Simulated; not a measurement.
Run report: BaZrO₃, single-point calculation

BaZrO₃ (Pm-3m, 5 atoms in the cell), computed with DFT, PBEsol, all-electron LAPW, scalar-relativistic; levels at fixed fractional wave vectors of a strained or displaced cell, no spin polarisation.

The structure derives from an entry of the Crystallography Open Database. It belongs to a series of runs on one base structure; here: under 15 GPa. Figures and captions count atoms from 1; the log counts them from 0 in places.

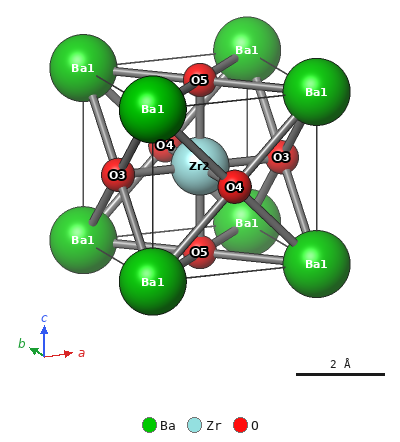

Fig. 1: The structure as given in the input (ball-and-stick view of the cell of the calculation, seen slightly off an axis; atoms are numbered from 1 in the order of the input).

**Summary**

| quantity | value |
| --- | --- |
| outcome | converged |
| space group (tolerance 0.01 Å) | Pm-3m (221) |
| electrons in bands (core shells apart) | 82 |
| free energy | −325291.6671 eV |
| Fermi energy | 13.193 eV |
| gap on the k-point mesh | 3.32 eV |
| pressure | 14.97 GPa |
| largest force (length of the vector) | under 0.001 eV/Å |
| hardware | 1 thread of Intel Xeon (Granite Rapids), 64 GiB of memory available, shared host |
| wall time | 16 s |
| peak memory | 0.43 GiB |

The cell is under a pressure of 15.0 GPa at this level, so it is not at its equilibrium volume.

**The input**
```yaml
crystal:
  lattice:
    - [4.07413493367, 0.0, 0.0]
    - [0.0, 4.07413493367, 0.0]
    - [0.0, 0.0, 4.07413493367]
  atoms:
    - { symbol: Ba, position: [0.0, 0.0, 0.0] }
    - { symbol: Zr, position: [0.5, 0.5, 0.5] }
    - { symbol: O, position: [0.0, 0.5, 0.5] }
    - { symbol: O, position: [0.5, 0.0, 0.5] }
    - { symbol: O, position: [0.5, 0.5, 0.0] }
kpoints:
  mp_grid: { grid: [4, 4, 4] }
scf:
  occupations: { method: fixed }
  convergence: { dr2_threshold: 1.0e-10 }
hamiltonian:
  xc: pbesol
  pseudopotentials: { kind: all_electron, lapw: { basis_error: 0.0005 } }
output:
  forces: true
  stress: true
  eigenstates:
    kpoints:
      - [0.0, 0.0, 0.0]
      - [0.5, 0.5, 0.5]
      - [-0.5, -0.5, 0.0]
      - [-0.5, 0.0, -0.5]
      - [0.0, -0.5, -0.5]
      - [0.0, -0.5, 0.0]
      - [0.0, 0.0, -0.5]
      - [-0.5, 0.0, 0.0]
  eigenvalues: true
```

Launched with:
```bash
dft run input.yaml --threads 1 --pin off --max-ram 3072MiB --backend cpu --events-out ev --progress --plain --runs-dir out
```

**The program's output**
```
LAPW: plane waves up to 10.194 Å⁻¹, error target 5.0e-4 eV per atom; small_component_spin mean_spin; O in spheres of 0.959 Å, 8 of its electrons in bands, Dirac shells []; Zr in spheres of 1.078 Å, 30 of its electrons in bands, Dirac shells []; Ba in spheres of 1.177 Å, 28 of its electrons in bands, Dirac shells [] (how accurate: hamiltonian.pseudopotentials.lapw.basis_error, Limitations)
Engine: dft, x86_64-unknown-linux-gnu
Pseudopotentials: kind: all_electron
Pseudopotential: Ba, LAPW, valence charge 28, lapw/all_electron/scalar/gaussian/Ba, Koelling and Harmon's equation, gaussian nucleus
Pseudopotential: Zr, LAPW, valence charge 30, lapw/all_electron/scalar/gaussian/Zr, Koelling and Harmon's equation, gaussian nucleus
Pseudopotential: O, LAPW, valence charge 8, lapw/all_electron/scalar/gaussian/O, Koelling and Harmon's equation, gaussian nucleus
Functional definition: PBEsol
  exchange = pbesol_x
  correlation = pbesol_c
davidson cushion auto → on  (no smearing: the cushion is to keep the highest requested band from converging to the state above it; pin scf.eigensolver.cushion to override)
Crystal: 5 atoms, lattice volume = 67.625 Å³
Basis set: ecut = 395.92859306482137 eV, 1213 PW (Γ), exchange–correlation at level 2
Bands: 50, of which v1, the nominal top of the filled ones, is band 41 counted from 1 (40 counted from 0)
Symmetry: 48 space group operations
Space group: Pm-3m (ITA 221), of the structure as read, at distance tolerance 4.1e-5 Å
k-points: 10 of 64
Non-local potential: Ba, projectors of the file, none
Non-local potential: Zr, projectors of the file, none
Non-local potential: O, projectors of the file, none
Initial density: superposition of atomic densities (chi_scale 0.1, normalization cell, long waves kept (reshape's long-wave potential 0.00 eV rms))
Initial wavefunctions: plane waves of lowest kinetic energy (no species holds an atomic orbital)
Functional: x = pbesol(κ = 0.804, μ = 0.12345679012345678), c = pbesol(β = 0.046)
iter 1 solved again at ethr=1.20e-2 eV; its pass at ethr=1.00e-1 eV (dr2=9.83e0 eV) is discarded
SCF iter   1: F=—  HF=-325296.892653 eV  |F-HF|=—  |Δ(HF+E_count)|=         —  Δρ=1.12e-1  dr2=9.82e0  ethr=1.20e-2  ⟨swp⟩=2.1  Hψ=3288  notcnv=0
preconditioner: auto → Resta (q_TF=auto, 2.817 Å⁻¹)  ε∞=3.2  [insulator: Δε(μ)=6.401 eV  Ē_g=18.806 eV  n_scr=26 (ndim 8)  ℏωp=27.8 eV  f_vac=0.000  ε∞_Penn≈3.2]
iter 2 solved again at ethr=2.26e-4 eV; its pass at ethr=1.20e-2 eV (dr2=1.85e-1 eV) is discarded
SCF iter   2: F=—  HF=-325292.337127 eV  |F-HF|=—  |Δ(HF+E_count)|=    4.56e0  Δρ=2.30e-2  dr2=1.85e-1  ethr=2.26e-4  ⟨swp⟩=2.4  Hψ=2769  notcnv=0
SCF iter   3: F=—  HF=-325291.759785 eV  |F-HF|=—  |Δ(HF+E_count)|=   5.77e-1  Δρ=2.48e-2  dr2=5.30e-1  ethr=2.26e-4  ⟨swp⟩=3.1  Hψ=1763  notcnv=0
SCF iter   4: F=—  HF=-325291.687569 eV  |F-HF|=—  |Δ(HF+E_count)|=         —  Δρ=6.42e-3  dr2=3.02e-2  ethr=2.26e-4  ⟨swp⟩=3.3  Hψ=1753  notcnv=0
the basis was enlarged: its passes take 229.3 KiB over the memory plan, 1 of 1 planned eigensolver slots
SCF iter   5: F=—  HF=-325291.670659 eV  |F-HF|=—  |Δ(HF+E_count)|=   1.69e-2  Δρ=2.78e-3  dr2=4.99e-3  ethr=3.68e-5  ⟨swp⟩=3.0  Hψ=1632  notcnv=0
SCF iter   6: F=—  HF=-325291.667040 eV  |F-HF|=—  |Δ(HF+E_count)|=   3.62e-3  Δρ=3.11e-4  dr2=8.27e-5  ethr=6.08e-6  ⟨swp⟩=3.0  Hψ=1718  notcnv=0
SCF iter   7: F=—  HF=-325291.667068 eV  |F-HF|=—  |Δ(HF+E_count)|=   2.80e-5  Δρ=1.08e-4  dr2=9.07e-6  ethr=1.01e-7  ⟨swp⟩=3.2  Hψ=1703  notcnv=0
SCF iter   8: F=—  HF=-325291.667074 eV  |F-HF|=—  |Δ(HF+E_count)|=   5.63e-6  Δρ=2.46e-5  dr2=4.73e-7  ethr=1.11e-8  ⟨swp⟩=3.3  Hψ=1708  notcnv=0
SCF iter   9: F=—  HF=-325291.667074 eV  |F-HF|=—  |Δ(HF+E_count)|=   3.55e-7  Δρ=1.04e-5  dr2=1.02e-7  ethr=5.77e-10  ⟨swp⟩=3.4  Hψ=1703  notcnv=0
SCF iter  10: F=—  HF=-325291.667074 eV  |F-HF|=—  |Δ(HF+E_count)|=   4.93e-8  Δρ=1.64e-6  dr2=1.81e-9  ethr=1.24e-10  ⟨swp⟩=3.3  Hψ=1676  notcnv=0
SCF iter  11: F=—  HF=-325291.667074 eV  |F-HF|=—  |Δ(HF+E_count)|=   1.51e-9  Δρ=8.39e-7  dr2=4.44e-10  ethr=1.75e-11 (applied; sched 2.21e-12)  ⟨swp⟩=3.0  Hψ=1608  notcnv=0
SCF iter  12: F=-325291.667074 eV  HF=-325291.667074 eV  |F-HF|=2.33e-10  |Δ(HF+E_count)|=  1.16e-10  Δρ=1.31e-7  dr2=7.82e-12  ethr=1.71e-11 (applied; sched 1.00e-12)  ⟨swp⟩=2.0  Hψ=1580  notcnv=0
SCF 1 converged in 12 iterations: F = -325291.667074 eV  dr2 = 7.82e-12
```

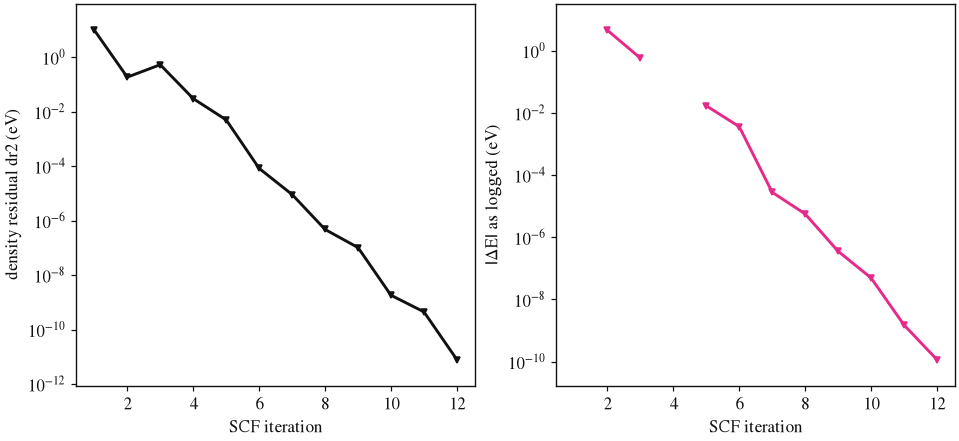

Fig. 2: Convergence of the self-consistent field: density residual dr2 and size of the energy change against the SCF iteration. The residual comes down, with one marked jump up, by a factor of about 3, at step 3.

```
NSCF: frozen V_eff on 8 k-points
SCF converged after 12 iterations
Free energy (F): -325291.667074 eV
Harris-Foulkes:  -325291.667074 eV  (|F-HF|=2.33e-10)
Internal energy: -325291.667074 eV  (E = F + TS)
E sigma→0 (E₀):  -325291.667074 eV
Fermi energy:    13.193146 eV
--- Per-component energies (eV) ---
  E_band       = -9010.992259
  E_kinetic    = 342989.912128
  E_xc         = -9046.253443
  E_electrostatic = -659235.325760  (all electrons and nuclei)
  E_smearing   = -0.000000  (= −TS)
  E_closure    = 0.000000  (closes the sum)
  E_atoms      = -325249.401278  (free atoms, spherical and without spin; not in F)
  Σ components = -325291.667074   (vs F -325291.667074, Δ=0.00e0)
  Basis errors (estimates in eV, not in F): energy 2.7e-4 per atom: plane waves 2.5e-4 (1.4e-4 summed), levels above the bands 0.0e0, relativity 4.5e-8, radial functions 1.6e-5, core shells 2.0e-8; eigenvalues (radial functions only) 1.8e-5; not estimated: angular momenta, meshes, grids; target (lapw.basis_error) 5.0e-4; muffin-tin radii O 0.959 Å, Zr 1.078 Å, Ba 1.177 Å
--- Forces (eV/Å), atoms counted from 1 ---
  atom   1  Ba     0.00000000    -0.00000000     0.00000000
  atom   2  Zr     0.00000000     0.00000000     0.00000000
  atom   3  O      0.00000000    -0.00000000     0.00000000
  atom   4  O      0.00000000    -0.00000000     0.00000000
  atom   5  O      0.00000000    -0.00000000     0.00000000
  max |Σ_I F_I| component: 2.80e-29 eV/Å
--- Stress (GPa, compression-positive) ---
       14.971816      -0.000000       0.000000
       -0.000000      14.971816       0.000000
        0.000000       0.000000      14.971816
  P = ⅓ Tr σ = 14.9718 GPa (149.718 kbar)
--- Band table (eV; the first three rows and the last of 10) ---
  k-point 0: bands = ["-488.3860", "-488.3860", "-488.3860", "-382.3615", "-295.4911", "-295.4911", "-295.4911", "-220.9841", "-158.2014", "-158.2014", "-158.2014", "-152.9361", "-152.9361", "-152.9361", "-152.9224", "-152.9224", "-67.1346", "-67.1346", "-67.1326", "-67.1326", "-67.1326", "-33.1189", "-11.6542", "-11.4657", "-11.4657", "-11.4657", "-3.1832", "-2.9853", "-2.9853", "3.1818", "3.1818", "3.1818", "11.9198", "11.9198", "11.9198", "12.0420", "12.0420", "12.0420", "13.1328", "13.1328", "13.1328", "16.5156", "16.5156", "16.5156", "17.9369", "17.9369", "19.8016", "21.6239", "21.6239", "22.3650"]
  k-point 1: bands = ["-488.3860", "-488.3860", "-488.3860", "-382.3615", "-295.4911", "-295.4911", "-295.4911", "-220.9841", "-158.2014", "-158.2014", "-158.2014", "-152.9361", "-152.9361", "-152.9361", "-152.9224", "-152.9224", "-67.1346", "-67.1345", "-67.1326", "-67.1326", "-67.1326", "-33.1161", "-11.8741", "-11.4600", "-11.4600", "-11.3868", "-3.3159", "-2.9704", "-2.3690", "3.2268", "3.2268", "3.3366", "10.8075", "11.5344", "11.5344", "11.6291", "11.6523", "11.6523", "11.8900", "13.0047", "13.0047", "16.7140", "17.8930", "17.8930", "18.9034", "18.9506", "21.0890", "21.5515", "21.6282", "22.5488"]
  k-point 2: bands = ["-488.3860", "-488.3860", "-488.3860", "-382.3615", "-295.4911", "-295.4911", "-295.4911", "-220.9841", "-158.2014", "-158.2014", "-158.2014", "-152.9361", "-152.9361", "-152.9361", "-152.9224", "-152.9224", "-67.1346", "-67.1345", "-67.1326", "-67.1326", "-67.1326", "-33.1133", "-12.0549", "-11.4542", "-11.4542", "-11.3318", "-3.4948", "-2.9554", "-1.6255", "3.2727", "3.2727", "3.4877", "9.3736", "11.1948", "11.1948", "11.2838", "11.3219", "11.3322", "11.3322", "12.9421", "12.9421", "16.9518", "19.4491", "19.4491", "19.9705", "20.3366", "20.8823", "21.6261", "22.3512", "22.3512"]
  k-point 9: bands = ["-488.3860", "-488.3860", "-488.3860", "-382.3615", "-295.4911", "-295.4911", "-295.4911", "-220.9841", "-158.2014", "-158.2014", "-158.2014", "-152.9361", "-152.9361", "-152.9361", "-152.9224", "-152.9224", "-67.1345", "-67.1345", "-67.1326", "-67.1326", "-67.1326", "-33.1023", "-11.8187", "-11.8187", "-11.8187", "-11.4493", "-1.6619", "-1.6619", "-1.6619", "2.4757", "2.4757", "2.4757", "9.2139", "9.2139", "9.6724", "10.6755", "10.6755", "10.6755", "13.1931", "13.1931", "13.1931", "19.5363", "19.5363", "19.5363", "20.9295", "20.9295", "20.9295", "23.0585", "23.0585", "23.6761"]
```

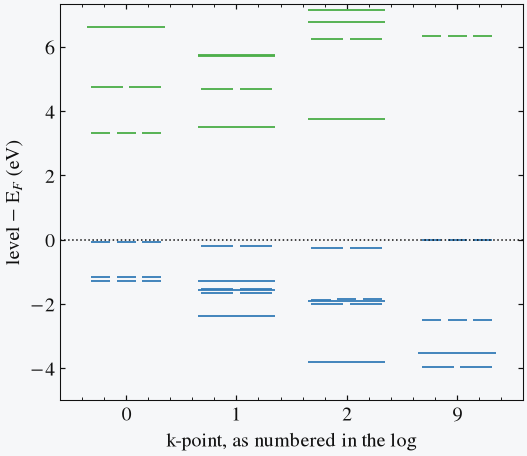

Fig. 3: Kohn–Sham levels near the Fermi level (dotted) at the few k-points that the log prints; levels within 0.02 eV of each other stand side by side. Among these points the highest filled and lowest empty levels are 3.32 eV apart, which is the gap on the mesh.
